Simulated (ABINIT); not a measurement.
# Li3OBr (Pm-3m): G0W0 in ABINIT against the screening cutoff in the self-energy

Aim: move the screening cutoff in the self-energy of a G0W0 run on Li3OBr (Pm-3m) over a wide range.

Method: LDA and many-body steps on it, plane waves, in ABINIT 10.8.3.

### Step 1. The structure

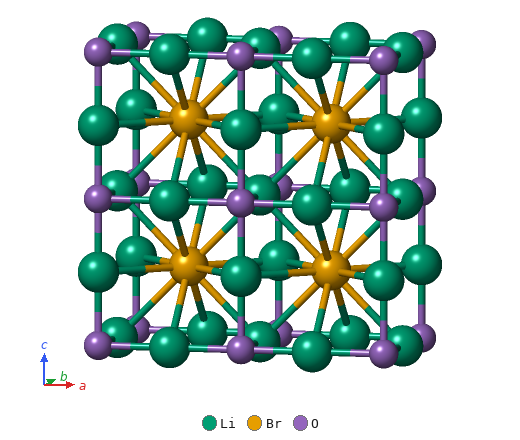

The starting structure, seen slightly off an axis (lithium teal, bromine orange, oxygen purple). 2×1×2 cells are drawn. Some periodic images of atoms are drawn too.

The cell and positions are those that the Materials Project relaxed with its own functionals (PBE, PBE+U or r2SCAN), kept fixed.

### Step 2. Screening, 2×2×2 mesh, 111 bands, screening to 176.9 eV

This step: ABINIT 10.8.3; RPA screening on LDA, plane waves, norm-conserving pseudopotentials.

The RPA dielectric matrix is built and inverted for each q.

File run.abi:

```
acell 3*1.0 Angstrom
rprim 
  3.948643000000 0.000000000000 0.000000000000
  0.000000000000 3.948643000000 0.000000000000
  0.000000000000 0.000000000000 3.948643000000
ntypat 3
znucl 3 35 8
natom 5
typat 1 1 1 2 3
xred 
  0.500000000000 0.000000000000 0.000000000000
  0.000000000000 0.000000000000 0.500000000000
  0.000000000000 0.500000000000 0.000000000000
  0.500000000000 0.500000000000 0.500000000000
  0.000000000000 0.000000000000 0.000000000000
pp_dirpath "pseudos"
pseudos "Li.upf, Br.upf, O.upf"
ecut 36
ngkpt 2 2 2
nshiftk 1
shiftk 0 0 0
kptopt 1
chksymbreak 0
istwfk *1
occopt 1
irdwfk 1
optdriver 3
nband 111
ecuteps 6.5
inclvkb 2
awtr 1
symchi 1
indata_prefix "in"
outdata_prefix "out"
tmpdata_prefix "tmp"
```

Command:

```sh
OMP_NUM_THREADS=1 mpirun -n 4 abinit run.abi > log
```

Log:

```text
.Version 10.8.3 of ABINIT. v10.8.2 released Aug 2026.

 Symmetries : space group Pm -3 m (#221); Bravais cP (primitive cubic)
[... echo of the input left out ...]
== DATASET  1 ==================================================================
-   mpi_nproc: 4, omp_nthreads: 1 (-1 if OMP is not activated)

--- !DatasetInfo
iteration_state: {dtset: 1, }
dimensions: {natom: 5, nkpt: 4, mband: 111, nsppol: 1, nspinor: 1, nspden: 1, mpw: 4337, }
cutoff_energies: {ecut:  36.0, pawecutdg:  -1.0, }
electrons: {nelect:   2.20000000E+01, charge:   0.00000000E+00, occopt:   1.00000000E+00, tsmear:   1.00000000E-02, }

 SCREENING: Calculation of the susceptibility and dielectric matrices

 Based on a program developped by R.W. Godby, V. Olevano, G. Onida, and L. Reining.
 Incorporated in ABINIT by V. Olevano, G.-M. Rignanese, and M. Torrent.
.Using double precision arithmetic ; gwpc =  8

[... cell and pseudopotentials left out ...]
--------------------------------------------------------------------------------

 ==== K-mesh for the wavefunctions ====
 Number of points in the irreducible wedge :     4
[... list of points left out ...]
 Together with 48 symmetry operations and time-reversal symmetry
 yields     8 points in the full Brillouin Zone.

 ==== Q-mesh for the screening function ====
 Number of points in the irreducible wedge :     4
[... list of points left out ...]
 Together with 48 symmetry operations and time-reversal symmetry
 yields     8 points in the full Brillouin Zone.

 setmesh: FFT mesh size selected  =    30x   30x   30
          total number of points  =        27000

 vcoul_init : cutoff-mode = AUXILIARY_FUNCTION
 q-points for optical limit:   1
     1)      0.000010    0.000020    0.000030

- screening: taking advantage of time-reversal symmetry
- Maximum band index for partially occupied states nbvw = 11
- Remaining bands to be divided among processors   nbcw = 100
- Number of bands treated by each node ~25

 Number of electrons calculated from density =   22.0000; Expected =   22.0000
 average of density, n =  0.052952
 r_s =    1.6520
 omega_plasma =   22.1971 [eV]

 calculating chi0 at frequencies [eV] :
  1    0.000000E+00    0.000000E+00
  2    0.000000E+00    2.219713E+01

--------------------------------------------------------------------------------
  q-point number  1        q = ( 0.000000, 0.000000, 0.000000) [r.l.u.]
--------------------------------------------------------------------------------
[... chi0 elements left out ...]
 For q-point:  0.000010 0.000020 0.000030
  dielectric constant =   4.4820
  dielectric constant without local fields =   5.0487

  Average fulfillment of the sum rule on Im[epsilon] for q-point    1 :     72.37  [%]
[... wings left out ...]
  q-point number  2        q = ( 0.500000, 0.000000, 0.000000) [r.l.u.]
--------------------------------------------------------------------------------
[... chi0 elements left out ...]
  Average fulfillment of the sum rule on Im[epsilon] for q-point    2 :     78.52  [%]

 [... 2 further q-points ...]
```

It took 14 s on 4 MPI ranks of Arm Neoverse N1, shared host; peak memory 0.68 GiB.

Numbers from this step:

* ε∞ with local fields, on this mesh, along the program's q direction: 4.482
* the same without local fields: 5.049
* plasma frequency: 22.20 eV
* plane waves in the screening matrix: 341

Local fields lower ε∞ by 11 %. On a Γ-centred mesh this coarse the value itself is usually too large, while a short band sum pulls it down.

### Step 3. 0.7 Ha

This step: G0W0 on LDA, plane waves, norm-conserving pseudopotentials.

run.abi: that of step 2 with these lines changed.

```diff
@@ -26,8 +26,17 @@
 irdwfk 1
-optdriver 3
+optdriver 4
 nband 111
-ecuteps 6.5
-inclvkb 2
-awtr 1
-symchi 1
+gwcalctyp 0
+ecutsigx 36
+symsigma 1
+nkptgw 2
+kptgw 
+  0.5000000000 0.5000000000 0.0000000000
+  0.0000000000 0.0000000000 0.0000000000
+bdgw 
+  10 13
+  9 14
+ecuteps 0.7
+irdscr 1
+ppmodel 1
 indata_prefix "in"
```

Log:

```text
.Version 10.8.3 of ABINIT. v10.8.2 released Aug 2026.

 Symmetries : space group Pm -3 m (#221); Bravais cP (primitive cubic)
[... echo of the input left out ...]
== DATASET  1 ==================================================================
-   mpi_nproc: 4, omp_nthreads: 1 (-1 if OMP is not activated)

--- !DatasetInfo
iteration_state: {dtset: 1, }
dimensions: {natom: 5, nkpt: 4, mband: 111, nsppol: 1, nspinor: 1, nspden: 1, mpw: 4337, }
cutoff_energies: {ecut:  36.0, pawecutdg:  -1.0, }
electrons: {nelect:   2.20000000E+01, charge:   0.00000000E+00, occopt:   1.00000000E+00, tsmear:   1.00000000E-02, }

 SIGMA: Calculation of the GW corrections

 Based on a program developped by R.W. Godby, V. Olevano, G. Onida, and L. Reining.
 Incorporated in ABINIT by V. Olevano, G.-M. Rignanese, and M. Torrent.
.Using double precision arithmetic ; gwpc =  8

[... cell and pseudopotentials left out ...]
--------------------------------------------------------------------------------

 ==== K-mesh for the wavefunctions ====
 Number of points in the irreducible wedge :     4
[... list of points left out ...]
 Together with 48 symmetry operations and time-reversal symmetry
 yields     8 points in the full Brillouin Zone.

 ==== Q-mesh for screening function ====
 Number of points in the irreducible wedge :     4
[... list of points left out ...]
 Together with 48 symmetry operations and time-reversal symmetry
 yields     8 points in the full Brillouin Zone.

 vcoul_init : cutoff-mode = AUXILIARY_FUNCTION
 q-points for optical limit:   1
     1)      0.000010    0.000020    0.000030
 setmesh: FFT mesh size selected  =    45x   45x   45
          total number of points  =        91125

 Number of electrons calculated from density =   22.0000; Expected =   22.0000
 average of density, n =  0.052952
 r_s =    1.6520
 omega_plasma =   22.1971 [eV]

 === KS Band Gaps ===
  >>>> For spin  1
   Minimum direct gap =   4.2527 [eV], located at k-point      :   0.5000  0.5000  0.0000
   Fundamental gap    =   4.2527 [eV], Top of valence bands at :   0.5000  0.5000  0.0000
                                       Bottom of conduction at :   0.5000  0.5000  0.0000
 SIGMA fundamental parameters:
 PLASMON POLE MODEL  1
 number of plane-waves for SigmaX                 4337
 number of plane-waves for SigmaC and W              7
 number of plane-waves for wavefunctions          4337
 number of bands                                   111
 number of independent spin polarizations            1
 number of spinorial components                      1
 number of k-points in IBZ                           4
 number of q-points in IBZ                           4
 number of symmetry operations                      48
 number of k-points in BZ                            8
 number of q-points in BZ                            8
 number of frequencies for dSigma/dE                 9
 frequency step for dSigma/dE [eV]                0.25
 number of omega for Sigma on real axis              0
 max omega for Sigma on real axis  [eV]           0.00
 zcut for avoiding poles [eV]                     0.10

 EPSILON^-1 parameters (SCR file):
 dimension of the eps^-1 matrix on file            341
 dimension of the eps^-1 matrix used                 7
 number of plane-waves for wavefunctions          4337
 number of bands                                   111
 number of q-points in IBZ                           4
 number of frequencies                               2
 number of real frequencies                          1
 number of imag frequencies                          1

 matrix elements of self-energy operator (all in [eV])

 Perturbative Calculation

--- !SelfEnergy_ee
iteration_state: {dtset: 1, }
kpoint     : [   0.500,    0.500,    0.000, ]
spin       : 1
KS_gap     :    4.253
QP_gap     :    7.578
Delta_QP_KS:    3.326
data: !SigmaeeData |
     Band     E0 <VxcDFT>   SigX SigC(E0)      Z dSigC/dE  Sig(E)    E-E0       E
       10   1.879 -17.936 -22.847   2.934   0.848  -0.180 -19.612  -1.676   0.204
       11   1.879 -17.936 -22.847   2.934   0.848  -0.180 -19.612  -1.676   0.204
       12   6.132  -8.594  -3.577  -3.094   0.858  -0.166  -6.944   1.650   7.782
       13   7.831 -10.111  -5.108  -3.074   0.857  -0.167  -8.458   1.653   9.484

--- !SelfEnergy_ee
iteration_state: {dtset: 1, }
kpoint     : [   0.000,    0.000,    0.000, ]
spin       : 1
KS_gap     :    4.876
QP_gap     :    8.038
Delta_QP_KS:    3.162
data: !SigmaeeData |
     Band     E0 <VxcDFT>   SigX SigC(E0)      Z dSigC/dE  Sig(E)    E-E0       E
        9   1.464 -16.850 -21.555   2.908   0.848  -0.180 -18.373  -1.523  -0.059
       10   1.464 -16.850 -21.555   2.908   0.848  -0.180 -18.373  -1.523  -0.059
       11   1.464 -16.850 -21.555   2.908   0.848  -0.180 -18.373  -1.523  -0.059
       12   6.340 -10.237  -5.215  -3.108   0.856  -0.168  -8.598   1.639   7.980
       13   8.012  -8.680  -3.736  -3.180   0.855  -0.169  -7.171   1.509   9.521
       14   8.012  -8.680  -3.736  -3.180   0.855  -0.169  -7.171   1.509   9.521

== END DATASET(S) ==============================================================
================================================================================

 -outvars: echo values of variables after computation  --------
           etotal      0.0000000000E+00
            nband         111
             nkpt           4
          spgroup         221
 [... the other variables as echoed above ...]

 Calculation completed.
```

Wall time 4.9 s (4 MPI ranks); peak memory 0.23 GiB; 19 s of CPU time.

Numbers from this step:

```yaml
g0w0_gap_on_the_points_computed: 7.578 eV
starting_gap_on_the_mesh: 4.253 eV
k_of_the_valence_top: 0.5, 0.5, 0
k_of_the_conduction_bottom: 0.5, 0.5, 0
z_at_the_valence_top: 0.848
z_at_the_conduction_bottom: 0.858
least_direct_g0w0_gap_on_the_computed_points: 7.578 eV
```

### Step 4. 1.3 Ha

run.abi: that of step 3 with these lines changed.

```diff
@@ -38,3 +38,3 @@
   9 14
-ecuteps 0.7
+ecuteps 1.3
 irdscr 1
```

Log:

```text
.Version 10.8.3 of ABINIT. v10.8.2 released Aug 2026.

 Symmetries : space group Pm -3 m (#221); Bravais cP (primitive cubic)
[... echo of the input left out ...]
== DATASET  1 ==================================================================
-   mpi_nproc: 4, omp_nthreads: 1 (-1 if OMP is not activated)

--- !DatasetInfo
iteration_state: {dtset: 1, }
dimensions: {natom: 5, nkpt: 4, mband: 111, nsppol: 1, nspinor: 1, nspden: 1, mpw: 4337, }
cutoff_energies: {ecut:  36.0, pawecutdg:  -1.0, }
electrons: {nelect:   2.20000000E+01, charge:   0.00000000E+00, occopt:   1.00000000E+00, tsmear:   1.00000000E-02, }

 SIGMA: Calculation of the GW corrections

 Based on a program developped by R.W. Godby, V. Olevano, G. Onida, and L. Reining.
 Incorporated in ABINIT by V. Olevano, G.-M. Rignanese, and M. Torrent.
.Using double precision arithmetic ; gwpc =  8

[... cell and pseudopotentials left out ...]
--------------------------------------------------------------------------------

 ==== K-mesh for the wavefunctions ====
 Number of points in the irreducible wedge :     4
[... list of points left out ...]
 Together with 48 symmetry operations and time-reversal symmetry
 yields     8 points in the full Brillouin Zone.

 ==== Q-mesh for screening function ====
 Number of points in the irreducible wedge :     4
[... list of points left out ...]
 Together with 48 symmetry operations and time-reversal symmetry
 yields     8 points in the full Brillouin Zone.

 vcoul_init : cutoff-mode = AUXILIARY_FUNCTION
 q-points for optical limit:   1
     1)      0.000010    0.000020    0.000030
 setmesh: FFT mesh size selected  =    45x   45x   45
          total number of points  =        91125

 Number of electrons calculated from density =   22.0000; Expected =   22.0000
[...]
number of omega for Sigma on real axis              0
 max omega for Sigma on real axis  [eV]           0.00
 zcut for avoiding poles [eV]                     0.10

 EPSILON^-1 parameters (SCR file):
 dimension of the eps^-1 matrix on file            341
 dimension of the eps^-1 matrix used                27
 number of plane-waves for wavefunctions          4337
 number of bands                                   111
 number of q-points in IBZ                           4
 number of frequencies                               2
 number of real frequencies                          1
 number of imag frequencies                          1

 matrix elements of self-energy operator (all in [eV])

 Perturbative Calculation

--- !SelfEnergy_ee
iteration_state: {dtset: 1, }
kpoint     : [   0.500,    0.500,    0.000, ]
spin       : 1
KS_gap     :    4.253
QP_gap     :    6.503
Delta_QP_KS:    2.251
data: !SigmaeeData |
     Band     E0 <VxcDFT>   SigX SigC(E0)      Z dSigC/dE  Sig(E)    E-E0       E
       10   1.879 -17.936 -22.847   3.532   0.809  -0.237 -19.051  -1.115   0.764
       11   1.879 -17.936 -22.847   3.532   0.809  -0.237 -19.051  -1.115   0.764
       12   6.132  -8.594  -3.577  -3.665   0.840  -0.190  -7.458   1.135   7.267
[...]
--- !SelfEnergy_ee
iteration_state: {dtset: 1, }
kpoint     : [   0.000,    0.000,    0.000, ]
spin       : 1
KS_gap     :    4.876
QP_gap     :    6.979
Delta_QP_KS:    2.102
data: !SigmaeeData |
     Band     E0 <VxcDFT>   SigX SigC(E0)      Z dSigC/dE  Sig(E)    E-E0       E
[...]
13   8.012  -8.680  -3.736  -3.686   0.835  -0.197  -7.629   1.052   9.064
       14   8.012  -8.680  -3.736  -3.686   0.835  -0.197  -7.629   1.052   9.064

== END DATASET(S) ==============================================================
================================================================================

 -outvars: echo values of variables after computation  --------
           etotal      0.0000000000E+00
            nband         111
             nkpt           4
          spgroup         221
 [... the other variables as echoed above ...]

 Calculation completed.
```

It took 5.2 s on 4 MPI ranks; peak memory 0.23 GiB.

Numbers from this step:

| Item | Value |
| --- | --- |
| G0W0 gap on the points computed | 6.503 eV |
| starting gap on the mesh | 4.253 eV |
| k of the valence top | 0.5, 0.5, 0 |
| k of the conduction bottom | 0.5, 0.5, 0 |
| Z at the valence top | 0.809 |
| Z at the conduction bottom | 0.84 |
| least direct G0W0 gap on the computed points | 6.503 eV |

### Step 5. 2.3 Ha

The self-energy is evaluated for the states that the input lists, and the levels follow from it, in one-shot runs by the linearised quasiparticle equation.

run.abi: that of step 4 with these lines changed.

```diff
@@ -38,3 +38,3 @@
   9 14
-ecuteps 1.3
+ecuteps 2.3
 irdscr 1
```

Log:

```text
.Version 10.8.3 of ABINIT. v10.8.2 released Aug 2026.

 Symmetries : space group Pm -3 m (#221); Bravais cP (primitive cubic)
[... echo of the input left out ...]
== DATASET  1 ==================================================================
-   mpi_nproc: 4, omp_nthreads: 1 (-1 if OMP is not activated)

--- !DatasetInfo
iteration_state: {dtset: 1, }
dimensions: {natom: 5, nkpt: 4, mband: 111, nsppol: 1, nspinor: 1, nspden: 1, mpw: 4337, }
cutoff_energies: {ecut:  36.0, pawecutdg:  -1.0, }
[...]
Band     E0 <VxcDFT>   SigX SigC(E0)      Z dSigC/dE  Sig(E)    E-E0       E
[...]
13   8.012  -8.680  -3.736  -3.786   0.832  -0.201  -7.716   0.964   8.976
       14   8.012  -8.680  -3.736  -3.786   0.832  -0.201  -7.716   0.964   8.976

== END DATASET(S) ==============================================================
================================================================================

 -outvars: echo values of variables after computation  --------
           etotal      0.0000000000E+00
            nband         111
             nkpt           4
          spgroup         221
 [... the other variables as echoed above ...]

 Calculation completed.
```

Elapsed: 5.7 s, on 4 MPI ranks; peak memory 0.2 GiB; 22 s of CPU time.

Numbers from this step:

```
G0W0 gap on the points computed              : 6.081 eV
starting gap on the mesh                     : 4.253 eV
k of the valence top                         : 0.5, 0.5, 0
k of the conduction bottom                   : 0.5, 0.5, 0
least direct G0W0 gap on the computed points : 6.081 eV
```

The gap on the mesh goes from 4.25 eV to 6.08 eV, a correction of +1.83 eV.

### Step 6. 3.2 Ha

run.abi: that of step 5 with these lines changed.

```diff
@@ -38,3 +38,3 @@
   9 14
-ecuteps 2.3
+ecuteps 3.2
 irdscr 1
```

Log:

```text
.Version 10.8.3 of ABINIT. v10.8.2 released Aug 2026.

 Symmetries : space group Pm -3 m (#221); Bravais cP (primitive cubic)
[... echo of the input left out ...]
== DATASET  1 ==================================================================
-   mpi_nproc: 4, omp_nthreads: 1 (-1 if OMP is not activated)

--- !DatasetInfo
iteration_state: {dtset: 1, }
dimensions: {natom: 5, nkpt: 4, mband: 111, nsppol: 1, nspinor: 1, nspden: 1, mpw: 4337, }
cutoff_energies: {ecut:  36.0, pawecutdg:  -1.0, }
[...]
Band     E0 <VxcDFT>   SigX SigC(E0)      Z dSigC/dE  Sig(E)    E-E0       E
[...]
13   8.012  -8.680  -3.736  -3.774   0.832  -0.202  -7.706   0.974   8.986
       14   8.012  -8.680  -3.736  -3.774   0.832  -0.202  -7.706   0.974   8.986

== END DATASET(S) ==============================================================
================================================================================

 -outvars: echo values of variables after computation  --------
           etotal      0.0000000000E+00
            nband         111
             nkpt           4
          spgroup         221
 [... the other variables as echoed above ...]

 Calculation completed.
```

Elapsed: 6.7 s, on 4 MPI ranks; peak memory 0.55 GiB; 26 s of CPU time.

Numbers from this step:

```
G0W0 gap on the points computed              : 6.053 eV
starting gap on the mesh                     : 4.253 eV
k of the valence top                         : 0.5, 0.5, 0
k of the conduction bottom                   : 0.5, 0.5, 0
least direct G0W0 gap on the computed points : 6.053 eV
```

Against the run before, the gap moves by −0.028 eV.

[end of part 1 of 2]

[Paths, hosts, dates, memory and timing lines, banners, echoed tables and standing remarks are left out of the program output.]

[Logs are printed without paths, hosts, clocks, repeated set-up lines and the standing remarks that a program may print on its own settings, such as how far it seeks lower states.]

[Runs of the session that timed out or met a known fault of the program may be left out.]

[Hosts, paths, dates, database ids (printed as entryN), source tags and the programs' standing remarks are cut or masked in the printed files.]

[G0W0 gaps are taken among the corrected bands and points alone; a level outside them can change the order at an edge.]

[Where the unnamed code stands beside ABINIT at settings called matched, ABINIT's density can come from a denser mesh and the files from another edition; pairs whose starting gaps differed by over 0.03 eV were left out, so agreement reads better than it is.]
